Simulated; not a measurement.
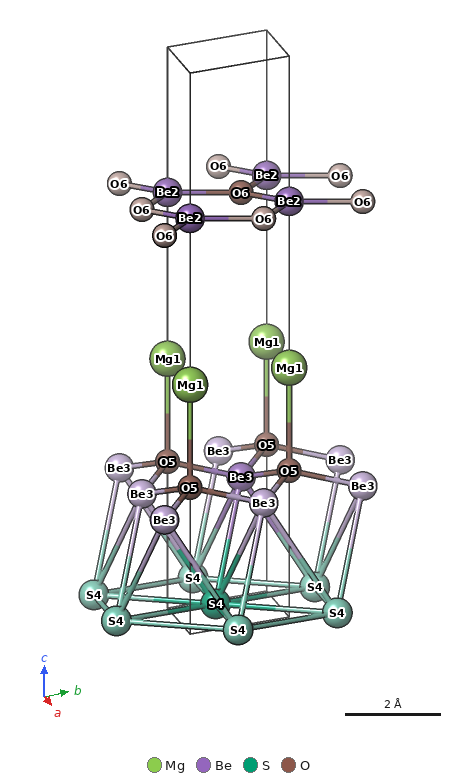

**Figure 1.** The structure as given in the input (ball-and-stick view of the cell of the calculation, seen slightly off an axis; neighbours outside the cell are drawn fainter; atoms are numbered from 1 in the order of the input).

# MgBe2SO2: single-point calculation

The run: single-point calculation of MgBe2SO2 (P3m1, 6 atoms in the cell). Method and program: DFT PBE, scalar-relativistic, plane waves, PAW, spin-polarised.

The structure was made by a generator, so it may or may not be a known phase. Figures and captions count atoms from 1; the log counts them from 0 in places.

The input
```yaml
crystal:
  lattice:
    - [2.7287895804, 0.0, 0.0]
    - [-1.3643947902, 2.3632010982, 0.0]
    - [0.0, 0.0, 12.0784892524]
  atoms:
    - { symbol: Mg, position: [0.0, 0.0, 0.4444563257] }
    - { symbol: Be, position: [0.0, 0.0, 0.7409896962] }
    - { symbol: Be, position: [0.3333333333, 0.6666666667, 0.2290342947] }
    - { symbol: S, position: [0.6666666667, 0.3333333333, 0.0283016863] }
    - { symbol: O, position: [0.0, 0.0, 0.2612352752], spin: 1.0 }
    - { symbol: O, position: [0.3333333333, 0.6666666667, 0.7359826919], spin: 1.0 }
basis:
  ecutwfc: 420
kpoints:
  mp_grid: { grid: [6, 6, 2] }
hamiltonian:
  xc: pbe
scf:
  occupations: { method: gaussian, width: 0.1 }
  lower_state_search: "off"
output:
  forces: true
  stress: true
  eigenvalues: true
  populations: true
magnetization:
  spin_polarized: true
```

Launch command:
```bash
dft run input.yaml --threads 1 --pin off --max-ram 2560MiB --backend cpu --events-out ev --progress --plain --runs-dir out
```

The program's output
```
Engine: dft, x86_64-unknown-linux-gnu
Pseudopotentials: kind: paw
Pseudopotential: Mg, paw, valence charge 10, recommended cutoff 420 eV (normal), Mg.paw
Pseudopotential: Be, paw, valence charge 2, recommended cutoff 420 eV (normal), Be.paw
Pseudopotential: S, paw, valence charge 6, recommended cutoff 420 eV (normal), S.paw
Pseudopotential: O, paw, valence charge 6, recommended cutoff 420 eV (normal), O.paw
Functional definition: PBE
  parameter kappa = 0.804
  parameter beta = 0.06672455060314922
  exchange = pbe_x(kappa = kappa, mu = beta*pi^2/3)
  correlation = pbe_c(beta = beta)
Crystal: 6 atoms, lattice volume = 77.890 Å³
Basis set: ecut = 420 eV, 1535 PW (Γ), exchange–correlation on 40×40×162 points (8 copies of the dense FFT grid, shifted against one another)
Bands: 23, of which v1, the nominal top of the filled ones, is band 16 counted from 1 (15 counted from 0)
Symmetry: 6 space group operations
Space group: P3m1 (ITA 156), of the structure as read, at distance tolerance 4.3e-5 Å
Magnetic group: BNS 156.49 (UNI 1279), of the structure as read, at distance tolerance 4.3e-5 Å
k-points: 14 of 72 (time reversal used)
Non-local potential: Mg, projectors of the file, l = 0: 3, l = 1: 2, l = 2: 1
Non-local potential: Be, projectors of the file, l = 0: 2, l = 1: 2, l = 2: 1
Non-local potential: S, projectors of the file, l = 0: 2, l = 1: 2, l = 2: 2
Non-local potential: O, projectors of the file, l = 0: 2, l = 1: 2, l = 2: 1
PAW form: soft (Blöchl's): semilocal exchange-correlation on the pseudo side does not see the compensation charge
PAW one-centre angular grid: Mg, 110 points (default); XC on 64 Gauss nodes
PAW one-centre angular grid: Be, 110 points (default); XC on 64 Gauss nodes
PAW one-centre angular grid: S, 110 points (default); XC on 64 Gauss nodes
PAW one-centre angular grid: O, 110 points (default); XC on 64 Gauss nodes
Starting moments: Σ|m| = 2 μB on 2 of 6 sites
Initial wavefunctions: pseudopotential atomic-orbital guess
Functional: x = pbe(κ = 0.804, μ = 0.2195149727645171), c = pbe(β = 0.06672455060314922)
SCF iter   1: F=—  HF=-4150.644595 eV  |F-HF|=—  |Δ(HF+E_count)|=         —  Δρ=5.71e-2 (↑4.66e-2 ↓5.71e-2)  dr2=4.86e0  dr2_m=1.31e0  M=0.091 μB ∫|m|=0.450 μB  β_m=0.30  ethr=3.10e-3  ⟨swp⟩=6.8  Hψ=3578  notcnv=0  defer=4
preconditioner: auto → none  [metal: Δε(μ)=0.059 eV  Ē_g=12.776 eV  σ=0.100 eV  W_gap=0.32  n_scr=8 (ndim 8)  ℏωp=20.6 eV  f_vac=0.000  D(μ)=2.55/eV (n_scr^D=8)  sad-step TF]
SCF iter   2: F=—  HF=-4150.492264 eV  |F-HF|=—  |Δ(HF+E_count)|=   1.52e-1  Δρ=4.06e-2 (↑3.61e-2 ↓4.06e-2)  dr2=2.61e0  dr2_m=7.18e-1  M=0.019 μB ∫|m|=0.319 μB  β_m=0.30  ethr=3.10e-3  ⟨swp⟩=2.0  Hψ=990  notcnv=0  defer=55
SCF iter   3: F=—  HF=-4150.194196 eV  |F-HF|=—  |Δ(HF+E_count)|=   2.98e-1  Δρ=2.51e-2 (↑2.51e-2 ↓2.38e-2)  dr2=1.02e0  dr2_m=3.94e-1  M=0.001 μB ∫|m|=0.251 μB  β_m=0.30  ethr=3.10e-3  ⟨swp⟩=3.0  Hψ=1258  notcnv=0  defer=55
SCF iter   4: F=—  HF=-4150.177145 eV  |F-HF|=—  |Δ(HF+E_count)|=   1.71e-2  Δρ=1.88e-2 (↑1.88e-2 ↓1.77e-2)  dr2=7.04e-2  dr2_m=2.16e-1  M=0.045 μB ∫|m|=0.216 μB  β_m=0.30  ethr=3.10e-3  ⟨swp⟩=2.0  Hψ=966  notcnv=0  defer=64
SCF iter   5: F=—  HF=-4150.199254 eV  |F-HF|=—  |Δ(HF+E_count)|=   2.21e-2  Δρ=1.38e-2 (↑1.30e-2 ↓1.38e-2)  dr2=2.33e-2  dr2_m=1.20e-1  M=0.050 μB ∫|m|=0.183 μB  β_m=0.30  ethr=2.20e-4  ⟨swp⟩=2.0  Hψ=1192  notcnv=0  defer=64
SCF iter   6: F=—  HF=-4150.219381 eV  |F-HF|=—  |Δ(HF+E_count)|=   2.01e-2  Δρ=9.91e-3 (↑9.91e-3 ↓9.62e-3)  dr2=5.50e-3  dr2_m=6.73e-2  M=0.060 μB ∫|m|=0.161 μB  β_m=0.30  ethr=7.28e-5  ⟨swp⟩=2.0  Hψ=1302  notcnv=0  defer=62
SCF iter   7: F=—  HF=-4150.232497 eV  |F-HF|=—  |Δ(HF+E_count)|=   1.31e-2  Δρ=7.33e-3 (↑7.33e-3 ↓7.28e-3)  dr2=1.20e-3  dr2_m=3.79e-2  M=0.069 μB ∫|m|=0.148 μB  β_m=0.30  ethr=1.72e-5  ⟨swp⟩=2.4  Hψ=1055  notcnv=0  defer=62
SCF iter   8: F=—  HF=-4150.239857 eV  |F-HF|=—  |Δ(HF+E_count)|=   7.36e-3  Δρ=5.54e-3 (↑5.47e-3 ↓5.54e-3)  dr2=8.38e-5  dr2_m=2.16e-2  M=0.079 μB ∫|m|=0.139 μB  β_m=0.30  ethr=3.74e-6  ⟨swp⟩=2.0  Hψ=897  notcnv=0  defer=62
Mixer restart at iter 8: flushing history
spin-set hold released at iteration 8 (site moments contracting): the magnetisation degrees of freedom join the quasi-Newton model from the next iteration; the mixer history was flushed
SCF iter   9: F=—  HF=-4150.243967 eV  |F-HF|=—  |Δ(HF+E_count)|=   4.11e-3  Δρ=4.18e-3 (↑4.16e-3 ↓4.18e-3)  dr2=2.80e-5  dr2_m=1.24e-2  M=0.088 μB ∫|m|=0.134 μB  β_m=0.65  ethr=2.62e-7  ⟨swp⟩=2.4  Hψ=1055  notcnv=0  defer=62
SCF iter  10: F=—  HF=-4150.250276 eV  |F-HF|=—  |Δ(HF+E_count)|=   6.31e-3  Δρ=3.16e-4 (↑1.94e-4 ↓3.16e-4)  dr2=2.71e-4  dr2_m=3.81e-5  M=0.109 μB ∫|m|=0.113 μB  β_m=0.60  ethr=8.76e-8  ⟨swp⟩=3.2  Hψ=1351  notcnv=0  defer=62
SCF iter  11: F=—  HF=-4150.250271 eV  |F-HF|=—  |Δ(HF+E_count)|=   5.23e-6  Δρ=1.76e-4 (↑1.76e-4 ↓1.25e-4)  dr2=8.33e-5  dr2_m=1.42e-5  M=0.110 μB ∫|m|=0.112 μB  β_m=0.54  ethr=8.76e-8  ⟨swp⟩=2.5  Hψ=1086  notcnv=0  defer=60
SCF iter  12: F=—  HF=-4150.250400 eV  |F-HF|=—  |Δ(HF+E_count)|=   1.29e-4  Δρ=9.82e-5 (↑9.82e-5 ↓6.24e-5)  dr2=1.17e-5  dr2_m=4.12e-6  M=0.110 μB ∫|m|=0.112 μB  β_m=0.65  ethr=8.76e-8  ⟨swp⟩=2.0  Hψ=866  notcnv=0  defer=60
SCF iter  13: F=—  HF=-4150.250408 eV  |F-HF|=—  |Δ(HF+E_count)|=   7.78e-6  Δρ=4.74e-5 (↑3.91e-5 ↓4.74e-5)  dr2=1.66e-5  dr2_m=6.85e-7  M=0.110 μB ∫|m|=0.111 μB  β_m=0.48  ethr=3.66e-8  ⟨swp⟩=2.0  Hψ=858  notcnv=0  defer=60
SCF iter  14: F=—  HF=-4150.250406 eV  |F-HF|=—  |Δ(HF+E_count)|=   1.81e-6  Δρ=1.13e-5 (↑5.88e-6 ↓1.13e-5)  dr2=2.02e-7  dr2_m=3.01e-8  M=0.110 μB ∫|m|=0.111 μB  β_m=0.42  ethr=3.66e-8  ⟨swp⟩=1.9  Hψ=738  notcnv=0  defer=60
iter 15 did not close the SCF: its close was put off for a magnetic moment that had not settled (scf_convergence_deferred on its scf_iter line)
SCF iter  15: F=-4150.250406 eV  HF=-4150.250406 eV  |F-HF|=4.00e-8  |Δ(HF+E_count)|=   1.85e-8  Δρ=4.16e-6 (↑3.86e-6 ↓4.16e-6)  dr2=2.07e-9  dr2_m=1.10e-8  M=0.110 μB ∫|m|=0.111 μB  β_m=0.63  ethr=3.13e-10  ⟨swp⟩=10.6  Hψ=3279  notcnv=0
iter 16 did not close the SCF: its close was put off for a magnetic moment that had not settled (scf_convergence_deferred on its scf_iter line)
SCF iter  16: F=-4150.250406 eV  HF=-4150.250406 eV  |F-HF|=8.40e-9  |Δ(HF+E_count)|=   5.36e-8  Δρ=1.85e-6 (↑1.71e-6 ↓1.85e-6)  dr2=6.54e-10  dr2_m=2.14e-9  M=0.110 μB ∫|m|=0.111 μB  β_m=0.72  ethr=6.46e-12  ⟨swp⟩=1.2  Hψ=1832  notcnv=0
iter 17 did not close the SCF: its close was put off for a magnetic moment that had not settled (scf_convergence_deferred on its scf_iter line)
SCF iter  17: F=-4150.250406 eV  HF=-4150.250406 eV  |F-HF|=2.50e-10  |Δ(HF+E_count)|=   1.40e-8  Δρ=7.04e-7 (↑7.04e-7 ↓6.73e-7)  dr2=6.44e-10  dr2_m=1.81e-10  M=0.110 μB ∫|m|=0.111 μB  β_m=0.67  ethr=2.04e-12  ⟨swp⟩=1.3  Hψ=1915  notcnv=0
iter 18 did not close the SCF: its close was put off for a magnetic moment that had not settled (scf_convergence_deferred on its scf_iter line)
SCF iter  18: F=-4150.250406 eV  HF=-4150.250406 eV  |F-HF|=1.27e-10  |Δ(HF+E_count)|=  8.72e-10  Δρ=3.23e-7 (↑3.23e-7 ↓2.58e-7)  dr2=7.49e-11  dr2_m=4.70e-11  M=0.110 μB ∫|m|=0.111 μB  β_m=0.69  ethr=2.01e-12  ⟨swp⟩=1.1  Hψ=1678  notcnv=0
SCF iter  19: F=-4150.250406 eV  HF=-4150.250406 eV  |F-HF|=2.09e-11  |Δ(HF+E_count)|=  2.56e-10  Δρ=9.81e-8 (↑9.35e-8 ↓9.81e-8)  dr2=3.57e-12  dr2_m=5.77e-12  M=0.110 μB ∫|m|=0.111 μB  ethr=1.00e-12  ⟨swp⟩=1.0  Hψ=1565  notcnv=0
SCF 1 converged in 19 iterations: F = -4150.250406 eV  dr2 = 3.57e-12
  greatest PAW one-centre occupation: 1.000 electrons in one spin orbital (limit 2), on the Mg atom at site 0 (counted from 0), in its partial waves of l = 0
```

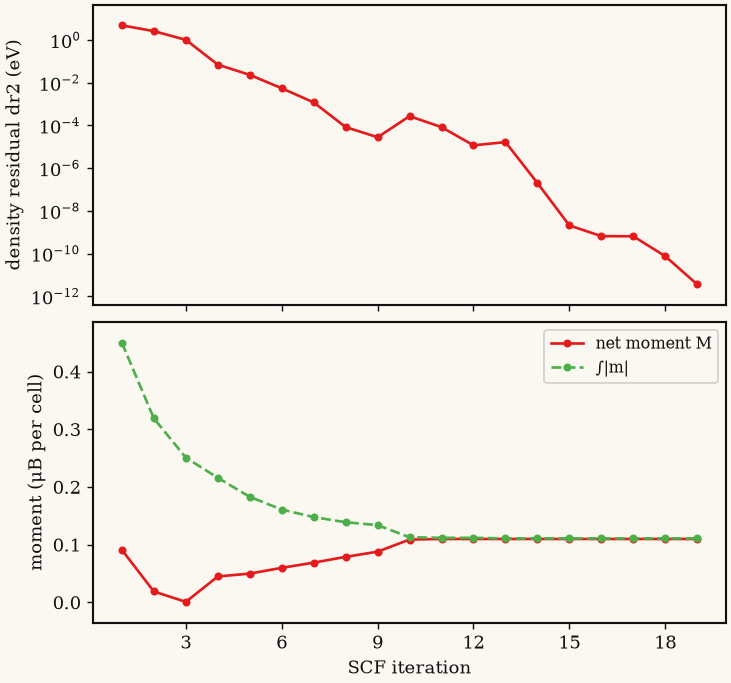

**Figure 2.** Convergence of the self-consistent field: density residual dr2 and magnetic moment against the SCF iteration. The residual comes down, with one marked jump up, by a factor of about 10, at step 10. The net moment starts and ends at 0.1 μB per cell.

```
SCF converged after 19 iterations
Magnetization: 0.1101 μB (16.0551 up, 15.9449 down)
Absolute magnetization: 0.1113 μB (∫|ρ↑−ρ↓|, with the PAW one-centre terms)
Spin contamination: 0.0001 ħ² per cell (⟨S²⟩ above its minimum at these occupations)
Per-site moments (μB) at R_I (Å): [(0.019244011409881988, 0.9128763143270463), (-3.363959184113735e-5, 0.6503589384909318), (0.00016365433425331147, 0.6693911952361972), (0.00011518857659637313, 1.1256257019129332), (0.004591977412990108, 0.6693911952361972), (0.0013672882496564367, 0.6503589384909318)]
Free energy (F): -4150.250406 eV
Harris-Foulkes:  -4150.250406 eV  (|F-HF|=2.09e-11)
Internal energy: -4150.241730 eV  (E = F + TS)
E sigma→0 (E₀):  -4150.246068 eV
Entropy (-TS):   -0.008676 eV (-1.446 meV/atom)
Fermi energy:    5.520488 eV
--- Per-component energies (eV) ---
  E_band       = -401.280535
  E_kinetic    = 573.459120
  E_local      = -3248.677886  (includes V_loc(G=0)·N_el)
  E_nonlocal   = 230.805791
  E_hartree    = 1251.542127
  E_xc         = -311.802767
  E_vxc        = -352.884579  (∫ρ·V_xc dr)
  E_paw        = -1328.309841  (= ΣΔE_a)
  E_vpaw       = -107.072241  (= ΣTr[D̂ρ^β])
  E_aug_tail   = 0.005003  (compensation charges beyond the density's cutoff)
  E_ewald      = -1317.263278
  E_smearing   = -0.008676  (= −TS)
  E_closure    = -0.000000  (closes the sum)
  Σ components = -4150.250406   (vs F -4150.250406, Δ=0.00e0)
--- Forces (eV/Å), atoms counted from 1 ---
  atom   1  Mg    -0.00000000     0.00000000     0.00281684
  atom   2  Be     0.00000000    -0.00000000     0.00136217
  atom   3  Be     0.00000000     0.00000000     0.00876998
  atom   4  S      0.00000000     0.00000000     0.01108822
  atom   5  O      0.00000000     0.00000000    -0.02258638
  atom   6  O     -0.00000000    -0.00000000    -0.00140542
  max |Σ_I F_I| component: 4.54e-5 eV/Å
--- Stress (GPa, compression-positive) ---
        0.032672       0.000000       0.000000
        0.000000       0.032672      -0.000000
        0.000000      -0.000000       0.303281
  P = ⅓ Tr σ = 0.1229 GPa (1.229 kbar)
--- Band table (eV; the first three rows and the last of 28) ---
  k-point 0 ↑: bands = ["-69.7810", "-36.5402", "-36.4650", "-36.4650", "-14.8983", "-13.5893", "-9.4618", "-1.7720", "0.0904", "1.3861", "1.8874", "1.8874", "2.2688", "2.7370", "2.7370", "7.1764", "9.1864", "9.1864", "9.3846", "12.4298", "12.7244", "15.1713", "17.1402"]
  k-point 1 ↑: bands = ["-69.7810", "-36.5402", "-36.4650", "-36.4650", "-14.8983", "-13.5893", "-9.4618", "-1.7923", "0.4695", "0.7279", "1.8874", "1.8874", "2.6572", "2.7370", "2.7370", "6.8381", "9.1864", "9.1864", "10.2292", "11.1013", "13.7279", "14.8548", "17.1402"]
  k-point 2 ↑: bands = ["-69.7767", "-36.5355", "-36.4987", "-36.4728", "-14.6687", "-13.3955", "-8.8535", "-1.2816", "0.4028", "0.8799", "1.5096", "1.6446", "2.0199", "2.3469", "2.7670", "6.3710", "7.7738", "8.3710", "10.0785", "12.5980", "12.9506", "14.9925", "16.1478"]
  k-point 13 ↓: bands = ["-69.7480", "-36.5389", "-36.5388", "-36.5102", "-13.6973", "-12.5857", "-4.9317", "-1.8691", "-0.9786", "-0.9192", "0.5069", "0.7971", "1.1403", "1.7116", "3.2372", "5.0713", "7.6618", "7.8026", "10.4705", "11.0350", "12.5206", "13.4918", "13.7706"]
--- Löwdin populations: 6 sites ---
  site symbol       q [e]    m [muB]
     0     Mg      9.3838     0.0611
     1     Be      0.4070    -0.0000
     2     Be      0.4580     0.0004
     3      S      6.1920     0.0000
     4      O      7.3780     0.0050
     5      O      7.3804     0.0013
  spilling = 0.025026 (of n_electrons = 32.000000)
```

File populations.tsv
```
# site	symbol	l	j	q_up	q_dn
# orbitals = lowdin
# n_electrons = 32.000000
# spilling = 0.025026
0	Mg	0_2S	-	0.999107	0.998967
0	Mg	0_3S	-	0.723432	0.662452
0	Mg	1_2P	-	2.999937	2.999919
1	Be	0_2S	-	0.203460	0.203493
2	Be	0_2S	-	0.229172	0.228778
3	S	0_3S	-	0.974392	0.974397
3	S	1_3P	-	2.121626	2.121616
4	O	0_2S	-	0.912365	0.911700
4	O	1_2P	-	2.779173	2.774791
5	O	0_2S	-	0.899062	0.899053
5	O	1_2P	-	2.791792	2.790488
```

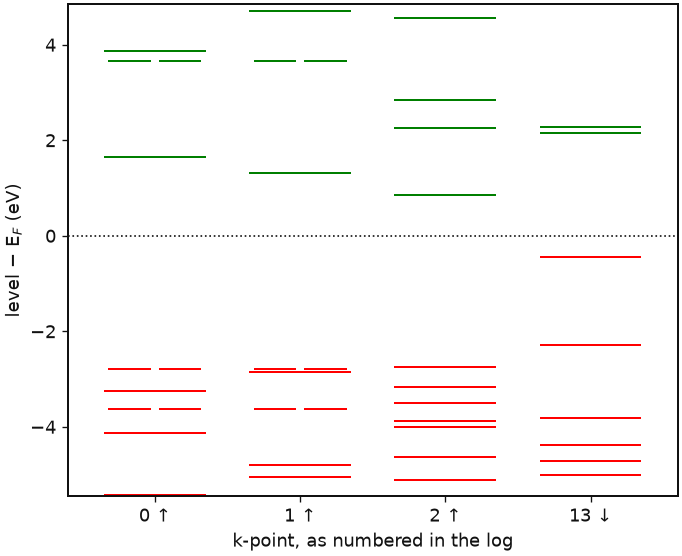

**Figure 3.** Kohn–Sham levels near the Fermi level (dotted) at the few k-points that the log prints; levels within 0.02 eV of each other stand side by side. The system is metallic on the full mesh.

Summary

| quantity | value |
| --- | --- |
| outcome | converged |
| space group (tolerance 0.01 Å) | P3m1 (156) |
| electrons treated | 32 |
| free energy | −4150.2504 eV |
| Fermi energy | 5.520 eV |
| gap on the k-point mesh | none (metallic) |
| net moment of the cell | 0.11 μB |
| integrated absolute moment | 0.11 μB |
| pressure | 0.12 GPa |
| largest force (length of the vector) | 0.023 eV/Å |
| hardware | 1 thread of Intel Xeon (Granite Rapids), 192 GiB of memory available, shared host |
| wall time | 5.6 s |
| peak memory | 0.37 GiB |
